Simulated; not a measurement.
TlBiTe2: single-point calculation

- system: TlBiTe2 (4 atoms in the cell)
- method: DFT, PBEsol, all-electron LAPW, scalar-relativistic; levels at fixed fractional wave vectors of a strained or displaced cell, no spin polarisation

The structure derives from an entry of the Crystallography Open Database. It belongs to a series of runs on one base structure; here: under 2 GPa.

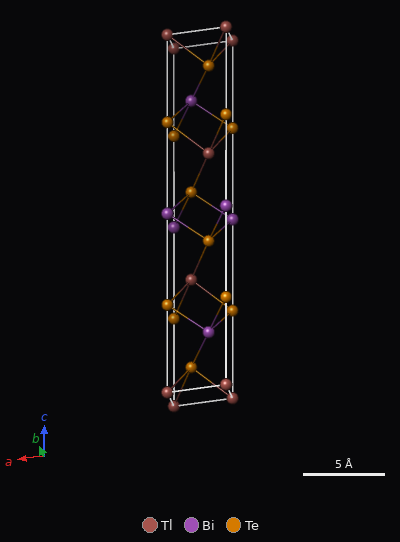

**Figure 1.** The structure as given in the input (ball-and-stick view of the cell 3 times as large as that of the calculation, set on its symmetry axes, seen at an oblique angle). An atom can appear more than once, as a periodic image. Near neighbours in the periodic cell (some may lie outside the picture): Tl has 6 Te at 3.25 Å; Bi has 6 Te at 3.11 Å; Te has 3 Bi at 3.11 Å and 3 Tl at 3.25 Å.

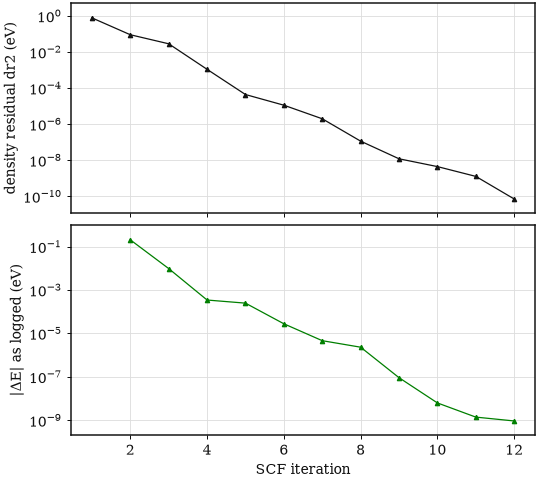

**Figure 2.** Convergence of the self-consistent field: density residual dr2 and size of the energy change against the SCF iteration. The residual falls at every step.

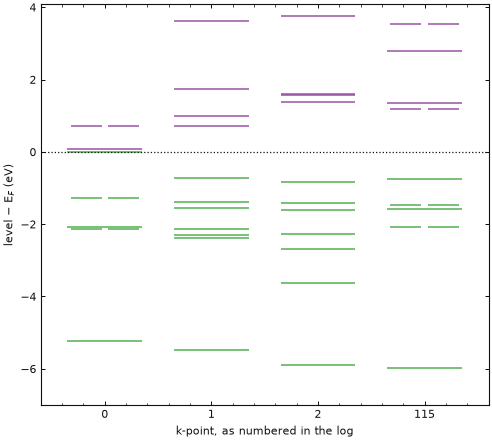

**Figure 3.** Kohn–Sham levels near the Fermi level (dotted) at the few k-points that the log prints; levels within 0.02 eV of each other stand side by side. Among these points the highest filled and lowest empty levels are 0.08 eV apart, which is the gap on the mesh.

The input and output of the run follow.

**Input file**
```yaml
crystal:
  lattice:
    - [2.22024001477, 1.28185617019, 7.51620642212]
    - [-2.22024001477, 1.28185617019, 7.51620642212]
    - [0.0, -2.56371234038, 7.51620642212]
  atoms:
    - { symbol: Tl, position: [0.0, 0.0, 0.0] }
    - { symbol: Bi, position: [0.5, 0.5, 0.5] }
    - { symbol: Te, position: [0.755184357921, 0.755184357921, 0.755184357921] }
    - { symbol: Te, position: [0.244815642079, 0.244815642079, 0.244815642079] }
kpoints:
  mp_grid: { grid: [10, 10, 10] }
scf:
  occupations: { method: fixed }
  convergence: { dr2_threshold: 1.0e-10 }
hamiltonian:
  xc: pbesol
  pseudopotentials: { kind: all_electron, lapw: { basis_error: 0.0005 } }
output:
  forces: true
  stress: true
  eigenstates:
    kpoints:
      - [0.0, 0.0, 0.0]
      - [0.0, 0.5, 0.5]
      - [0.5, 0.0, 0.5]
      - [0.5, 0.5, 0.0]
      - [-0.5, -0.5, -0.5]
      - [-0.5, 0.0, 0.0]
      - [0.0, -0.5, 0.0]
      - [0.0, 0.0, -0.5]
  eigenvalues: true
```

Command:
```bash
dft run input.yaml --threads 1 --pin off --max-ram 3072MiB --backend cpu --events-out ev --progress --plain --runs-dir out
```

**What the program printed**
```
LAPW: plane waves up to 7.476 Å⁻¹, error target 5.0e-4 eV per atom; small_component_spin mean_spin; Te in spheres of 1.528 Å, 24 of its electrons in bands, Dirac shells []; Tl in spheres of 1.591 Å, 35 of its electrons in bands, Dirac shells []; Bi in spheres of 1.582 Å, 37 of its electrons in bands, Dirac shells [] (how accurate: hamiltonian.pseudopotentials.lapw.basis_error, Limitations)
Engine: dft, x86_64-unknown-linux-gnu
Pseudopotentials: kind: all_electron
Pseudopotential: Tl, LAPW, valence charge 35, lapw/all_electron/scalar/gaussian/Tl, Koelling and Harmon's equation, gaussian nucleus
Pseudopotential: Bi, LAPW, valence charge 37, lapw/all_electron/scalar/gaussian/Bi, Koelling and Harmon's equation, gaussian nucleus
Pseudopotential: Te, LAPW, valence charge 24, lapw/all_electron/scalar/gaussian/Te, Koelling and Harmon's equation, gaussian nucleus
Functional definition: PBEsol
  exchange = pbesol_x
  correlation = pbesol_c
davidson cushion auto → on  (no smearing: the cushion is to keep the highest requested band from converging to the state above it; pin scf.eigensolver.cushion to override)
Crystal: 4 atoms, lattice volume = 128.348 Å³
Basis set: ecut = 212.94505356024797 eV, 893 PW (Γ), FFT grids on a1−a3, a2−a3, a3, exchange–correlation at level 2
Bands: 72, of which v1, the nominal top of the filled ones, is band 60 counted from 1 (59 counted from 0)
Symmetry: 12 space group operations
Space group: R-3m (ITA 166), of the structure as read, at distance tolerance 5.0e-5 Å
k-points: 116 of 1000
Non-local potential: Tl, projectors of the file, none
Non-local potential: Bi, projectors of the file, none
Non-local potential: Te, projectors of the file, none
Initial density: superposition of atomic densities (chi_scale 0.1, normalization cell, long waves kept (reshape's long-wave potential 0.38 eV rms))
Initial wavefunctions: plane waves of lowest kinetic energy (no species holds an atomic orbital)
Functional: x = pbesol(κ = 0.804, μ = 0.12345679012345678), c = pbesol(β = 0.046)
iter 1 solved again at ethr=6.47e-4 eV; its pass at ethr=1.00e-1 eV (dr2=7.76e-1 eV) is discarded
SCF iter   1: F=—  HF=-1505792.413189 eV  |F-HF|=—  |Δ(HF+E_count)|=         —  Δρ=1.47e-2  dr2=7.76e-1  ethr=6.47e-4  ⟨swp⟩=2.6  Hψ=51501  notcnv=0
preconditioner: auto → Resta (q_TF=auto, 2.698 Å⁻¹)  ε∞=3.1  [insulator: Δε(μ)=0.228 eV  Ē_g=12.504 eV  n_scr=36 (ndim 8)  ℏωp=18.0 eV  f_vac=0.108  ε∞_Penn≈3.1]
SCF iter   2: F=—  HF=-1505792.208704 eV  |F-HF|=—  |Δ(HF+E_count)|=   2.04e-1  Δρ=6.20e-3  dr2=9.01e-2  ethr=6.47e-4  ⟨swp⟩=2.7  Hψ=26048  notcnv=0
SCF iter   3: F=—  HF=-1505792.199008 eV  |F-HF|=—  |Δ(HF+E_count)|=   9.70e-3  Δρ=3.42e-3  dr2=2.84e-2  ethr=7.51e-5  ⟨swp⟩=2.0  Hψ=25927  notcnv=0  defer=2
iter 4 solved again at ethr=9.10e-7 eV; its pass at ethr=2.37e-5 eV (dr2=1.09e-3 eV) is discarded
SCF iter   4: F=—  HF=-1505792.198663 eV  |F-HF|=—  |Δ(HF+E_count)|=   3.45e-4  Δρ=6.63e-4  dr2=1.09e-3  ethr=9.10e-7  ⟨swp⟩=2.0  Hψ=44377  notcnv=0  defer=1
SCF iter   5: F=—  HF=-1505792.198415 eV  |F-HF|=—  |Δ(HF+E_count)|=   2.48e-4  Δρ=1.47e-4  dr2=4.37e-5  ethr=9.10e-7  ⟨swp⟩=3.0  Hψ=27005  notcnv=0
SCF iter   6: F=—  HF=-1505792.198387 eV  |F-HF|=—  |Δ(HF+E_count)|=   2.78e-5  Δρ=7.58e-5  dr2=1.12e-5  ethr=3.64e-8  ⟨swp⟩=3.0  Hψ=27417  notcnv=0
SCF iter   7: F=—  HF=-1505792.198392 eV  |F-HF|=—  |Δ(HF+E_count)|=   4.63e-6  Δρ=3.23e-5  dr2=1.98e-6  ethr=9.30e-9  ⟨swp⟩=3.0  Hψ=27562  notcnv=0
SCF iter   8: F=—  HF=-1505792.198394 eV  |F-HF|=—  |Δ(HF+E_count)|=   2.32e-6  Δρ=6.81e-6  dr2=1.14e-7  ethr=1.65e-9  ⟨swp⟩=3.7  Hψ=28405  notcnv=0
SCF iter   9: F=—  HF=-1505792.198394 eV  |F-HF|=—  |Δ(HF+E_count)|=   9.15e-8  Δρ=2.21e-6  dr2=1.20e-8  ethr=9.47e-11  ⟨swp⟩=3.5  Hψ=28261  notcnv=0
SCF iter  10: F=—  HF=-1505792.198394 eV  |F-HF|=—  |Δ(HF+E_count)|=   6.29e-9  Δρ=1.53e-6  dr2=4.43e-9  ethr=9.98e-12  ⟨swp⟩=3.0  Hψ=27597  notcnv=0
SCF iter  11: F=—  HF=-1505792.198394 eV  |F-HF|=—  |Δ(HF+E_count)|=   1.40e-9  Δρ=7.14e-7  dr2=1.27e-9  ethr=7.70e-12 (applied; sched 3.69e-12)  ⟨swp⟩=3.0  Hψ=26843  notcnv=0
SCF iter  12: F=-1505792.198394 eV  HF=-1505792.198394 eV  |F-HF|=6.98e-10  |Δ(HF+E_count)|=  9.31e-10  Δρ=1.58e-7  dr2=7.10e-11  ethr=7.41e-12 (applied; sched 1.06e-12)  ⟨swp⟩=2.9  Hψ=26083  notcnv=0
SCF 1 converged in 12 iterations: F = -1505792.198394 eV  dr2 = 7.10e-11
NSCF: frozen V_eff on 8 k-points
SCF converged after 12 iterations
Free energy (F): -1505792.198394 eV
Harris-Foulkes:  -1505792.198394 eV  (|F-HF|=6.98e-10)
Internal energy: -1505792.198394 eV  (E = F + TS)
E sigma→0 (E₀):  -1505792.198394 eV
Fermi energy:    12.839754 eV
--- Per-component energies (eV) ---
  E_band       = -6754.312134
  E_kinetic    = 1700421.952249
  E_xc         = -30281.410523
  E_electrostatic = -3175932.740120  (all electrons and nuclei)
  E_smearing   = -0.000000  (= −TS)
  E_closure    = 0.000000  (closes the sum)
  E_atoms      = -1505777.209886  (free atoms, spherical and without spin; not in F)
  Σ components = -1505792.198394   (vs F -1505792.198394, Δ=0.00e0)
  Basis errors (estimates in eV, not in F): energy 1.9e-4 per atom: plane waves 1.7e-4 (9.1e-5 summed), levels above the bands 0.0e0, relativity 8.4e-9, radial functions 1.9e-5, core shells 6.3e-8; eigenvalues (radial functions only) 2.3e-6; not estimated: angular momenta, meshes, grids; target (lapw.basis_error) 5.0e-4; muffin-tin radii Te 1.528 Å, Tl 1.591 Å, Bi 1.582 Å
--- Forces (eV/Å), atoms counted from 1 ---
  atom   1  Tl     0.00000000     0.00000000     0.00000000
  atom   2  Bi    -0.00000000     0.00000000    -0.00000000
  atom   3  Te    -0.00000000     0.00000000    -0.00295351
  atom   4  Te    -0.00000000    -0.00000000     0.00295351
  max |Σ_I F_I| component: 2.31e-18 eV/Å
--- Stress (GPa, compression-positive) ---
        2.026031       0.000000       0.000000
        0.000000       2.026031       0.000000
        0.000000       0.000000       2.021614
  P = ⅓ Tr σ = 2.0246 GPa (20.246 kbar)
--- Band table (eV; the first three rows and the last of 116) ---
  k-point 0: bands = ["-146.2963", "-146.2963", "-140.8446", "-135.9926", "-135.9907", "-135.9897", "-135.9897", "-135.9881", "-135.9880", "-135.9880", "-113.5356", "-96.8559", "-96.8552", "-96.8528", "-96.8528", "-96.8518", "-96.8518", "-96.8518", "-96.4006", "-96.4006", "-96.4006", "-96.4006", "-96.3987", "-96.3987", "-79.0540", "-79.0540", "-79.0518", "-58.7237", "-58.7237", "-58.7182", "-23.8482", "-23.8482", "-23.8479", "-23.8479", "-23.8424", "-23.8424", "-23.8417", "-23.8417", "-23.8411", "-23.8408", "-10.4568", "-10.4568", "-10.4432", "-10.4408", "-10.4408", "-0.6094", "1.5348", "1.6717", "1.6717", "1.7166", "1.7418", "1.7418", "3.3252", "7.5957", "10.7178", "10.7178", "10.7634", "11.5494", "11.5494", "12.8398", "12.9163", "13.5666", "13.5666", "17.0744", "17.3398", "17.3398", "18.1325", "18.3118", "18.3118", "19.5677", "20.5062", "20.7172"]
  k-point 1: bands = ["-146.2963", "-146.2963", "-140.8446", "-135.9926", "-135.9907", "-135.9897", "-135.9897", "-135.9881", "-135.9880", "-135.9880", "-113.5356", "-96.8559", "-96.8552", "-96.8528", "-96.8528", "-96.8518", "-96.8518", "-96.8518", "-96.4006", "-96.4006", "-96.4006", "-96.4006", "-96.3987", "-96.3987", "-79.0540", "-79.0540", "-79.0518", "-58.7237", "-58.7237", "-58.7182", "-23.8481", "-23.8481", "-23.8480", "-23.8479", "-23.8424", "-23.8424", "-23.8417", "-23.8417", "-23.8410", "-23.8407", "-10.4577", "-10.4560", "-10.4426", "-10.4412", "-10.4406", "-0.5238", "1.4319", "1.6755", "1.7199", "1.7269", "1.7433", "1.8309", "3.3262", "7.3489", "10.4496", "10.5356", "10.7070", "11.2971", "11.4532", "12.1153", "13.5593", "13.8401", "14.5854", "16.4449", "16.9512", "17.1669", "17.8606", "18.4693", "18.6831", "20.2251", "20.3908", "20.8754"]
  k-point 2: bands = ["-146.2963", "-146.2963", "-140.8446", "-135.9926", "-135.9907", "-135.9897", "-135.9897", "-135.9881", "-135.9880", "-135.9880", "-113.5356", "-96.8559", "-96.8552", "-96.8528", "-96.8528", "-96.8518", "-96.8518", "-96.8518", "-96.4006", "-96.4006", "-96.4006", "-96.4006", "-96.3987", "-96.3987", "-79.0540", "-79.0540", "-79.0518", "-58.7237", "-58.7237", "-58.7182", "-23.8481", "-23.8481", "-23.8480", "-23.8478", "-23.8424", "-23.8422", "-23.8418", "-23.8416", "-23.8409", "-23.8406", "-10.4604", "-10.4541", "-10.4427", "-10.4402", "-10.4397", "-0.2732", "1.3354", "1.6827", "1.7186", "1.7375", "1.7499", "2.0302", "3.2788", "6.9428", "9.2111", "10.1559", "10.5566", "11.2312", "11.4215", "12.0076", "14.2245", "14.4198", "14.4512", "16.6057", "16.9510", "16.9800", "17.4440", "18.9721", "19.4706", "19.6713", "20.5587", "20.9518"]
  k-point 115: bands = ["-146.2963", "-146.2963", "-140.8446", "-135.9926", "-135.9907", "-135.9897", "-135.9897", "-135.9881", "-135.9880", "-135.9880", "-113.5356", "-96.8559", "-96.8552", "-96.8528", "-96.8528", "-96.8518", "-96.8518", "-96.8518", "-96.4006", "-96.4006", "-96.4006", "-96.4006", "-96.3987", "-96.3987", "-79.0540", "-79.0540", "-79.0518", "-58.7237", "-58.7237", "-58.7182", "-23.8481", "-23.8481", "-23.8480", "-23.8480", "-23.8423", "-23.8423", "-23.8418", "-23.8418", "-23.8410", "-23.8409", "-10.4568", "-10.4568", "-10.4432", "-10.4408", "-10.4408", "-0.5068", "1.0954", "1.6717", "1.6717", "1.7166", "1.7417", "1.7417", "4.0646", "6.8631", "10.7706", "10.7706", "11.2643", "11.3729", "11.3729", "12.0987", "14.0315", "14.0315", "14.1927", "15.6382", "16.3712", "16.3712", "18.2917", "18.5747", "18.9625", "18.9625", "20.0497", "20.0497"]
```

**Results in brief**

```csv
quantity,value
outcome,converged
space group (tolerance 0.01 Å),R-3m (166)
electrons in bands (core shells apart),120
free energy,−1505792.1984 eV
Fermi energy,12.840 eV
gap on the k-point mesh,0.08 eV
pressure,2.02 GPa
largest force (length of the vector),0.003 eV/Å
hardware,"1 thread of Intel Xeon (Sapphire Rapids), 64 GiB of memory available, shared host"
wall time,3.2 min
peak memory,1.5 GiB
```

**Notes**

Spin–orbit coupling is left out, which matters for Bi and Tl.
